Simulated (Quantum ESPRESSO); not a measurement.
# SrAs2O6 (P-31m): the O K absorption edge

Aim: the near-edge shape at the O K edge of SrAs2O6 (P-31m), and what the core hole does to it.

Program: Quantum ESPRESSO 7.5. Level of theory: X-ray absorption near-edge structure, plane-wave PAW LDA, one-electron final states by a Lanczos continued fraction. Results are calculated unless marked as measured.

### Step 1. Starting point

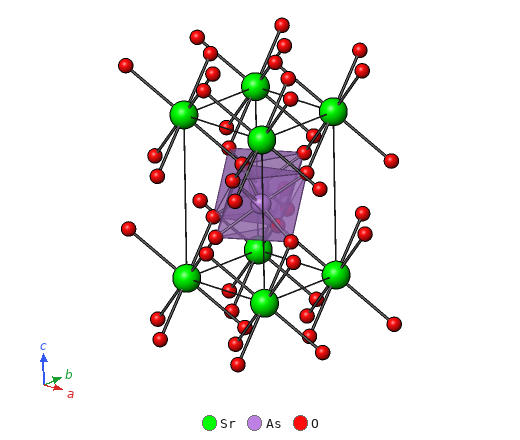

The starting structure, seen slightly off an axis (strontium green, arsenic purple, oxygen red). Some periodic images of atoms are drawn too.

### Step 2. The field without a hole

The ground state comes first: it tells whether the system has a gap, which decides how the excited electron is treated.

scf.in

```
&control
   calculation='scf', prefix='x', pseudo_dir='../pp', outdir='tmp', tprnfor=.true.
/
&system
   ibrav=0, nat=9, ntyp=4, nbnd=34
   ecutwfc=50, ecutrho=360
   occupations='smearing', smearing='mv', degauss=0.015
/
&electrons
   conv_thr=9.0e-08, electron_maxstep=120
   mixing_beta=0.5
/
ATOMIC_SPECIES
Sr 1.0 Sr.lda-spn-kjpaw.UPF
As 1.0 As.lda-n-kjpaw.UPF
O3 1.0 O.lda-n-kjpaw.UPF
O 1.0 O.lda-n-kjpaw.UPF
CELL_PARAMETERS angstrom
  4.87850429 0.00000000 0.00000000
  -2.43925215 4.22490865 0.00000000
  0.00000000 0.00000000 5.45107397
ATOMIC_POSITIONS crystal
Sr   0.00000000 0.00000000 0.00000000
As   0.66666667 0.33333333 0.50000000
As   0.33333333 0.66666667 0.50000000
O3   0.61644588 0.00000000 0.69059964
O    0.38355412 0.00000000 0.30940036
O    0.61644588 0.61644588 0.30940036
O    0.38355412 0.38355412 0.69059964
O    0.00000000 0.38355412 0.30940036
O    0.00000000 0.61644588 0.69059964
K_POINTS automatic
6 6 5 0 0 0
```

Sr.lda-spn-kjpaw.ld1.in

```
&input
   title='Sr', zed=38., rel=1, iswitch=3, dft='PZ',
   config='[Kr] 5s2 5p0 4d-1'
/
&inputp
   file_pseudopw='Sr.lda-spn-kjpaw.UPF', author='',
   lpaw=.true.,
   pseudotype=3,
   lloc=-1,
   rcloc=1.9,
   which_augfun='PSQ',
   rmatch_augfun_nc=.true.,
   nlcc=.true.,
   new_core_ps=.true.,
   rcore=1.2,
   tm=.true.,
   lgipaw_reconstruction=.true., use_paw_as_gipaw=.true.
/
6
4S  1  0  2.00  0.00  1.30  1.50  0.0
5S  2  0  2.00  0.00  1.30  1.50  0.0
4P  2  1  6.00  0.00  1.40  1.60  0.0
5P  3  1  0.00  0.00  1.40  1.60  0.0
4D  3  2  0.00  0.05  1.20  1.70  0.0
4D  3  2  0.00  1.00  1.20  1.70  0.0
```

As.lda-n-kjpaw.ld1.in

```
&input
   title='As', zed=33., rel=1, iswitch=3, dft='PZ',
   config='[Ar] 4s2 4p3 3d10 4d-1'
/
&inputp
   file_pseudopw='As.lda-n-kjpaw.UPF', author='',
   lpaw=.true.,
   pseudotype=3,
   lloc=2,
   which_augfun='PSQ',
   rmatch_augfun_nc=.true.,
   nlcc=.true.,
   new_core_ps=.true.,
   rcore=1.5,
   tm=.true.,
   lgipaw_reconstruction=.true., use_paw_as_gipaw=.true.
/
5
4S  1  0  2.00  0.00  1.60  1.80  0.0
4S  1  0  0.00  0.40  1.60  1.80  0.0
4P  2  1  3.00  0.00  1.60  2.00  0.0
4P  2  1  0.00  0.40  1.60  2.00  0.0
4D  3  2 -2.00  0.50  2.00  2.00  0.0
```

O.lda-n-kjpaw.ld1.in

```
&input
   title='O', zed=8., rel=1, iswitch=3, dft='PZ',
   config='[He] 2s2 2p4'
/
&inputp
   file_pseudopw='O.lda-n-kjpaw.UPF', author='',
   lpaw=.true.,
   pseudotype=3,
   lloc=-1,
   rcloc=1.1,
   which_augfun='PSQ',
   rmatch_augfun_nc=.true.,
   nlcc=.true.,
   new_core_ps=.true.,
   rcore=0.7,
   tm=.true.,
   lgipaw_reconstruction=.true., use_paw_as_gipaw=.true.
/
4
2S  1  0  2.00  0.00  1.00  1.30  0.0
2S  1  0  0.00  1.00  1.00  1.30  0.0
2P  2  1  4.00  0.00  0.90  1.35  0.0
2P  2  1  0.00  0.05  0.90  1.35  0.0
```

Started as:

```sh
$ OMP_NUM_THREADS=1 mpirun --oversubscribe --bind-to none -np 4 pw.x -nk 4 -in scf.in > scf.out
```

The log of the run:

```text
     [... banner and references ...]
using ibrav=0 with symmetry is DISCOURAGED, use correct ibrav instead

     G-vector sticks info
     --------------------

     Using Slab Decomposition

     bravais-lattice index     =            0
     lattice parameter (alat)  =       9.2190  a.u.
     unit-cell volume          =     758.1981 (a.u.)^3
     number of atoms/cell      =            9
     number of atomic types    =            4
     number of electrons       =        56.00
     number of Kohn-Sham states=           34
     kinetic-energy cutoff     =      50.0000  Ry
     charge density cutoff     =     360.0000  Ry
     scf convergence threshold =      9.0E-08
     mixing beta               =       0.5000
     number of iterations used =            8  plain     mixing
     Exchange-correlation= SLA  PZ   NOGX NOGC
                           (   1   1   0   0   0   0   0)

     celldm(1)=   9.219037  celldm(2)=   0.000000  celldm(3)=   0.000000
     celldm(4)=   0.000000  celldm(5)=   0.000000  celldm(6)=   0.000000

     crystal axes: (cart. coord. in units of alat)
               a(1) = (   1.000000   0.000000   0.000000 )
               a(2) = (  -0.500000   0.866025   0.000000 )
               a(3) = (   0.000000   0.000000   1.117366 )

     reciprocal axes: (cart. coord. in units 2 pi/alat)
               b(1) = (  1.000000  0.577350 -0.000000 )
               b(2) = (  0.000000  1.154701  0.000000 )
               b(3) = (  0.000000 -0.000000  0.894962 )

     PseudoPot. #1 for Sr:     Pseudo is Projector augmented-wave + core cor, Zval = 10.0

     PseudoPot. #2 for As:     Pseudo is Projector augmented-wave + core cor, Zval =  5.0

     ../pp/O.lda-n-kjpaw.UPF
     Pseudo is Projector augmented-wave + core cor, Zval =  6.0
     Shape of augmentation charge: PSQ
     Using radial grid of 1095 points,  4 beta functions with:
                l(1) =   0
                l(2) =   0
                l(3) =   1
                l(4) =   1
     Q(r) pseudized with 0 coefficients

     ../pp/O.lda-n-kjpaw.UPF
     Pseudo is Projector augmented-wave + core cor, Zval =  6.0
     Shape of augmentation charge: PSQ
     Using radial grid of 1095 points,  4 beta functions with:
                l(1) =   0
                l(2) =   0
                l(3) =   1
                l(4) =   1
     Q(r) pseudized with 0 coefficients

     atomic species   valence    mass     pseudopotential
     Sr               10.00     1.00000     Sr( 1.00)
     As                5.00     1.00000     As( 1.00)
     O3                6.00     1.00000     O ( 1.00)
     O                 6.00     1.00000     O ( 1.00)

      2 Sym. Ops. (no inversion) found

   Cartesian axes

     site n.     atom                  positions (alat units)
         1        Sr     tau(   1) = (   0.0000000   0.0000000   0.0000000  )
         2        As     tau(   2) = (   0.5000000   0.2886751   0.5586829  )
         3        As     tau(   3) = (  -0.0000000   0.5773503   0.5586829  )
         4        O3     tau(   4) = (   0.6164459   0.0000000   0.7716524  )
         5        O      tau(   5) = (   0.3835541   0.0000000   0.3457134  )
         6        O      tau(   6) = (   0.3082229   0.5338578   0.3457134  )
         7        O      tau(   7) = (   0.1917771   0.3321676   0.7716524  )
         8        O      tau(   8) = (  -0.1917771   0.3321676   0.3457134  )
         9        O      tau(   9) = (  -0.3082229   0.5338578   0.7716524  )

     number of k points=    55  Marzari-Vanderbilt smearing, width (Ry)=  0.0150
                       cart. coord. in units 2pi/alat
        k(    1) = (   0.0000000   0.0000000   0.0000000), wk =   0.0111111
        k(    2) = (   0.0000000   0.0000000   0.1789924), wk =   0.0222222
        k(    3) = (   0.0000000   0.0000000   0.3579848), wk =   0.0222222
        k(    4) = (   0.0000000   0.1924501   0.0000000), wk =   0.0222222
[...]
Initial potential from superposition of free atoms

     starting charge      55.9932, renormalised to      56.0000
     Starting wfcs are   40 randomized atomic wfcs
     Checking if some PAW data can be deallocated...

     per-process dynamical memory:   102.7 Mb

     Self-consistent Calculation

     iteration #  1     ecut=    50.00 Ry     beta= 0.50
     Davidson diagonalization with overlap
     ethr =  1.00E-02,  avg # of iterations =  3.6

     total energy              =    -835.83947570 Ry
     estimated scf accuracy    <       2.58208278 Ry

     iteration #  2     ecut=    50.00 Ry     beta= 0.50
     Davidson diagonalization with overlap
     ethr =  4.61E-03,  avg # of iterations =  4.2

     total energy              =    -836.93201988 Ry
     estimated scf accuracy    <       0.60159276 Ry

     iteration #  3     ecut=    50.00 Ry     beta= 0.50
     Davidson diagonalization with overlap
     ethr =  1.07E-03,  avg # of iterations =  5.2

     total energy              =    -836.97014845 Ry
     estimated scf accuracy    <       0.08381858 Ry

     iteration #  4     ecut=    50.00 Ry     beta= 0.50
     Davidson diagonalization with overlap
     ethr =  1.50E-04,  avg # of iterations = 13.3

     total energy              =    -837.03486787 Ry
     estimated scf accuracy    <       0.14447846 Ry

     iteration #  5     ecut=    50.00 Ry     beta= 0.50
     Davidson diagonalization with overlap
     ethr =  1.50E-04,  avg # of iterations =  2.3

     total energy              =    -837.03465469 Ry
     estimated scf accuracy    <       0.02082092 Ry

[...]
c_bands:  1 eigenvalues not converged
[...]
c_bands:  1 eigenvalues not converged
[...]
total energy              =    -837.05572936 Ry
[...]
iteration # 11     ecut=    50.00 Ry     beta= 0.50
     Davidson diagonalization with overlap
     ethr =  2.22E-07,  avg # of iterations =  2.0

     total energy              =    -837.05574197 Ry
     estimated scf accuracy    <       0.00001128 Ry

     iteration # 12     ecut=    50.00 Ry     beta= 0.50
     Davidson diagonalization with overlap
     ethr =  2.01E-08,  avg # of iterations =  5.1

     total energy              =    -837.05574992 Ry
     estimated scf accuracy    <       0.00000076 Ry

     iteration # 13     ecut=    50.00 Ry     beta= 0.50
     Davidson diagonalization with overlap
     c_bands:  1 eigenvalues not converged
     ethr =  1.36E-09,  avg # of iterations =  4.3

     End of self-consistent calculation

          k = 0.0000 0.0000 0.0000 (  4529 PWs)   bands (ev):

   -25.9603 -15.2303 -11.9784 -11.9346 -11.9345 -10.5894 -10.5893  -7.9309
    -7.9309  -7.8240  -6.2235  -1.3958  -0.9595   0.1598   0.1599   0.5531
     0.5531   3.4719   3.5800   3.5800   4.2733   4.8054   4.8055   4.8488
     4.9018   4.9018   5.0449   5.0449   8.8913  10.4969  13.0373  13.4925
    13.7624  13.7641

     [... bands of 54 further k-points ...]

     the Fermi energy is     6.9375 ev

!    total energy              =    -837.05575024 Ry
     total all-electron energy =    -16281.534068 Ry
     estimated scf accuracy    <       0.00000003 Ry
     smearing contrib. (-TS)   =       0.00000000 Ry
     internal energy E=F+TS    =    -837.05575024 Ry

     The total energy is F=E-TS. E is the sum of the following terms:
     one-electron contribution =     -82.57547997 Ry
     hartree contribution      =      76.81110719 Ry
     xc contribution           =     -85.96048708 Ry
     ewald contribution        =    -208.87080588 Ry
     one-center paw contrib.   =    -536.46008449 Ry

     convergence has been achieved in  13 iterations

     Forces acting on atoms (cartesian axes, Ry/au):

     atom    1 type  1   force =     0.00000023    0.00000000    0.00000655
     atom    2 type  2   force =     0.00000079    0.00000069    0.00000303
     atom    3 type  2   force =     0.00000079   -0.00000069    0.00000303
     atom    4 type  3   force =     0.01489610    0.00000000    0.02420209
     atom    5 type  4   force =    -0.01489797   -0.00000000   -0.02420390
     atom    6 type  4   force =     0.00744643    0.01290407   -0.02420498
     atom    7 type  4   force =    -0.00744640   -0.01289941    0.02419959
     atom    8 type  4   force =     0.00744643   -0.01290407   -0.02420498
     atom    9 type  4   force =    -0.00744640    0.01289941    0.02419959

     Total force =     0.069613     Total SCF correction =     0.000383

     XML data file, charge density, pseudopotentials, collected wavefunctions

=------------------------------------------------------------------------------=
   JOB DONE.
=------------------------------------------------------------------------------=
```

Run time: 45 s. Hardware: 4 MPI ranks of Intel Xeon Platinum 8559C (Emerald Rapids), shared host; peak memory 0.22 GiB.

Absorbing atoms carry a label of their own (element plus a letter or digit), as the spectrum program needs them as separate species.

The mesh shows a gap of 3.53 eV, so the hole is first treated in a charged cell, without the excited electron.

### Step 3. Spectrum without a core hole, O atom 4

This cheap baseline ignores the attraction of the hole: it shows the absorber's empty states as they are in the ground state.

The absorber has 2 As at 1.84 Å (bent, 100°, site symmetry m).

xspectra.in

```
&input_xspectra
   calculation='xanes_dipole', edge='K'
   prefix='x', outdir='tmp', xiabs=3, xe0=7.1269
   xonly_plot=.false., x_save_file='xanes.sav'
   xniter=3000, xcheck_conv=20, xerror=0.005
   xcoordcrys=.false., xepsilon(1)=1, xepsilon(2)=0, xepsilon(3)=0
/
&plot
   xnepoint=413, xemin=-10, xemax=45, terminator=.true., cut_occ_states=.true.
   xgamma=0.4
/
&pseudos
   filecore='../O.wfc'
/
&cut_occ
   cut_desmooth=0.1, cut_stepl=0.05, cut_stepu=0.05, cut_ierror=1e-5
/
5 5 4 0 0 0
```

Started as:

```sh
$ OMP_NUM_THREADS=1 mpirun --oversubscribe --bind-to none -np 4 xspectra.x -nk 4 -in xspectra.in > xspectra.out
```

The log of the run:

```text
     [... banner and references ...]
Reading input_file

     calculation: xanes_dipole

     xepsilon  [cartesian coordinates]:   1.000000   0.000000   0.000000

     xonly_plot: FALSE
        => complete calculation: Lanczos + spectrum plot

     filecore (core-wavefunction file): ../O.wfc

     main plot parameters:
        cut_occ_states: TRUE
        gamma_mode:  constant
        -> using xgamma [eV]:  0.40
        xemin [eV]: -10.00
        xemax [eV]:  45.00
        xnepoint:  413
        xe0 [eV]:   7.126900 (energy zero read in input file)

[...]
Results of STEP 1 successfully written in x_save_file
     x_save_file name:
     ->  xanes.sav
     x_save_file version:  2

     ... End STEP 1 ...

     ... Begin STEP 2 ...

     The spectrum is calculated using the following parameters:
        xe0 [eV]:    7.1269
        the occupied states are elimintate from the spectrum
        xemin [eV]: -10.00
        xemax [eV]:  45.00
        xnepoint:  413
        constant broadening parameter [eV]:    0.400
        Core level energy [eV]:  -543.1
         (from electron binding energy of neutral atoms in X-ray data booklet)

     Cross-section successfully written in xanes.dat

     ... End STEP 2 ...

                                END JOB XSpectra
```

Elapsed: 89 s, on 4 MPI ranks; peak memory 0.15 GiB.

The O K spectrum, O atom 4, no core hole (energy from the lowest empty level; intensity scaled to a mean of 1 over the first 20 eV; the points at xe0, where the cut of filled states can leave a spike, are interpolated; polarised curves are means over the symmetry-equivalent atoms):

| E (eV) | isotropic | ε ⊥ c | ε ∥ c |
| --- | --- | --- | --- |
| -2.0 | 0.06 | 0.06 | 0.05 |
| -0.5 | 0.14 | 0.14 | 0.13 |
| 1.0 | 1.03 | 1.07 | 0.96 |
| 2.5 | 0.59 | 0.69 | 0.41 |
| 4.0 | 0.69 | 0.61 | 0.86 |
| 5.5 | 0.94 | 0.98 | 0.86 |
| 7.0 | 2.01 | 2.07 | 1.88 |
| 8.5 | 2.09 | 2.13 | 2.00 |
| 10.0 | 1.27 | 1.39 | 1.03 |
| 11.5 | 0.98 | 1.01 | 0.92 |
| 13.0 | 0.85 | 0.78 | 1.00 |
| 14.5 | 0.75 | 0.76 | 0.73 |
| 16.0 | 0.55 | 0.50 | 0.66 |
| 17.5 | 0.48 | 0.44 | 0.56 |
| 19.0 | 0.45 | 0.43 | 0.51 |
| 20.5 | 0.48 | 0.46 | 0.53 |
| 22.0 | 0.54 | 0.52 | 0.58 |
| 23.5 | 0.51 | 0.48 | 0.58 |
| 25.0 | 0.53 | 0.49 | 0.60 |
| 26.5 | 0.76 | 0.78 | 0.74 |
| 28.0 | 0.74 | 0.78 | 0.66 |
| 29.5 | 0.77 | 0.79 | 0.73 |
| 31.0 | 0.61 | 0.63 | 0.55 |

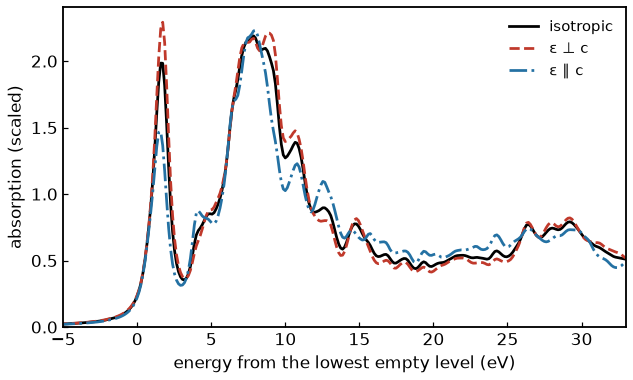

The O K edge, O atom 4, no core hole: main maxima at 1.6, 7.9 and 10.7 eV.

Main maxima below 24 eV (height): 1.6 eV (1.98), 7.9 eV (2.19), 10.7 eV (1.39) and 14.7 eV (0.78). A K edge sees empty p states on the absorber.

### Step 4. Another broadening

The final state's lifetime shortens with energy, so measured features broaden above the edge; the saved Lanczos coefficients are redrawn with a width that grows.

xspectra_plot.in

```
&input_xspectra
   calculation='xanes_dipole', edge='K'
   prefix='x', outdir='tmp', xiabs=3, xe0=7.1269
   xonly_plot=.true., x_save_file='xanes.sav'
   xniter=3000, xcheck_conv=20, xerror=0.005
   xcoordcrys=.false., xepsilon(1)=1, xepsilon(2)=0, xepsilon(3)=0
/
&plot
   xnepoint=413, xemin=-10, xemax=45, terminator=.true., cut_occ_states=.true.
   gamma_mode='variable', gamma_energy(1)=4, gamma_energy(2)=25, gamma_value(1)=0.3, gamma_value(2)=2.5
/
&pseudos
   filecore='../O.wfc'
/
&cut_occ
   cut_desmooth=0.1, cut_stepl=0.05, cut_stepu=0.05, cut_ierror=1e-5
/
5 5 4 0 0 0
```

Started as:

```sh
$ OMP_NUM_THREADS=1 xspectra.x -in xspectra_plot.in > xspectra_plot.out
```

The log of the run:

```text
     [... banner and references ...]
Reading input_file
     -------------------------------------------------------------------------

     calculation: xanes_dipole

     xonly_plot: TRUE
        => only the spectrum plot

     main plot parameters:
        cut_occ_states: TRUE
        gamma_mode:  variable
        -> first, constant up to point ( 4.00, 0.30) [eV]
        -> then, linear up to point (25.00, 2.50) [eV]
        -> finally, constant up to xemax
        xemin [eV]: -10.00
        xemax [eV]:  45.00
        xnepoint:  413
[...]
xemin [eV]: -10.00
        xemax [eV]:  45.00
        xnepoint:  413
        energy-dependent broadening parameter:
         -> first, constant up to point ( 4.00, 0.30) [eV]
         -> then, linear up to point (25.00, 2.50) [eV]
         -> finally, constant up to xemax
        Core level energy [eV]:  -543.1
         (from electron binding energy of neutral atoms in X-ray data booklet)

     Cross-section successfully written in xanes.dat

     -------------------------------------------------------------------------
                                END JOB XSpectra
     -------------------------------------------------------------------------
[key lines of the parts left out:]
Fermi level [eV]:   5.3626
```

Run time: 5 s. Hardware: 1 MPI rank; peak memory 0.05 GiB.

With a Lorentzian half width 0.3 eV up to 4 eV, rising linearly to 2.5 eV at 25 eV (counted from xe0, 1.8 eV below the zero used here), the maxima are 1.7 eV (2.37) and 7.7 eV (1.90).

### Step 5. Reference energy of the cell

The photon energy needs a difference of total energies, so the cell and mesh of the coming hole run are first run without a hole.

Edit scf.in of step 2 so:

```diff
@@ -4,5 +4,5 @@
 &system
-   ibrav=0, nat=9, ntyp=4, nbnd=34
+   ibrav=0, nat=9, ntyp=3, nbnd=32
    ecutwfc=50, ecutrho=360
-   occupations='smearing', smearing='mv', degauss=0.015
+   occupations='fixed'
 /
@@ -15,3 +15,2 @@
 As 1.0 As.lda-n-kjpaw.UPF
-O3 1.0 O.lda-n-kjpaw.UPF
 O 1.0 O.lda-n-kjpaw.UPF
@@ -25,3 +24,3 @@
 As   0.33333333 0.66666667 0.50000000
-O3   0.61644588 0.00000000 0.69059964
+O    0.61644588 0.00000000 0.69059964
 O    0.38355412 0.00000000 0.30940036
@@ -32,2 +31,2 @@
 K_POINTS automatic
-6 6 5 0 0 0
+4 4 4 0 0 0
```

Started as:

```sh
$ OMP_NUM_THREADS=1 mpirun --oversubscribe --bind-to none -np 4 pw.x -nk 4 -in scf.in > scf.out
```

The log of the run:

```text
     [... banner and references ...]
[banner, memory and clock lines left out]
using ibrav=0 with symmetry is DISCOURAGED, use correct ibrav instead

     G-vector sticks info

     bravais-lattice index     =            0
     lattice parameter (alat)  =       9.2190  a.u.
     unit-cell volume          =     758.1981 (a.u.)^3
     number of atoms/cell      =            9
     number of atomic types    =            3
     number of electrons       =        56.00
[...]
Forces acting on atoms (cartesian axes, Ry/au):

     atom    1 type  1   force =     0.00000000    0.00000000    0.00000000
     atom    2 type  2   force =     0.00000000    0.00000000    0.00000000
     atom    3 type  2   force =     0.00000000    0.00000000    0.00000000
[...]
atom    8 type  3   force =     0.00746523   -0.01293016   -0.02433367
     atom    9 type  3   force =    -0.00746523    0.01293016    0.02433367

     Total force =     0.069931     Total SCF correction =     0.000785

     XML data file, charge density, pseudopotentials, collected wavefunctions
[key lines of the parts left out:]
!    total energy              =    -837.05572234 Ry
convergence has been achieved in  13 iterations
```

Wall time 16 s (4 MPI ranks); peak memory 0.19 GiB.

Reference energy: -221521.556 eV with the cores included.

[end of part 1 of 4]

[Banner, clock and machine lines of the logs are left out without a mark of their own.]

[Logs are printed without paths, hosts, clocks, repeated set-up lines and the standing remarks that a program may print on its own settings, such as how far it seeks lower states.]

[Hosts, paths, dates, database ids (printed as entryN), source tags and the programs' standing remarks are cut or masked in the printed files.]

[Lists of maxima count a maximum above −3 eV only where it reaches 4 % of the highest in the window and stands out from its surroundings by 2 % of it (1.5 % where it reaches 55 %); shoulders and weaker maxima are passed over, and of the rest the first, up to two pre-edge ones and the few strongest are named.]
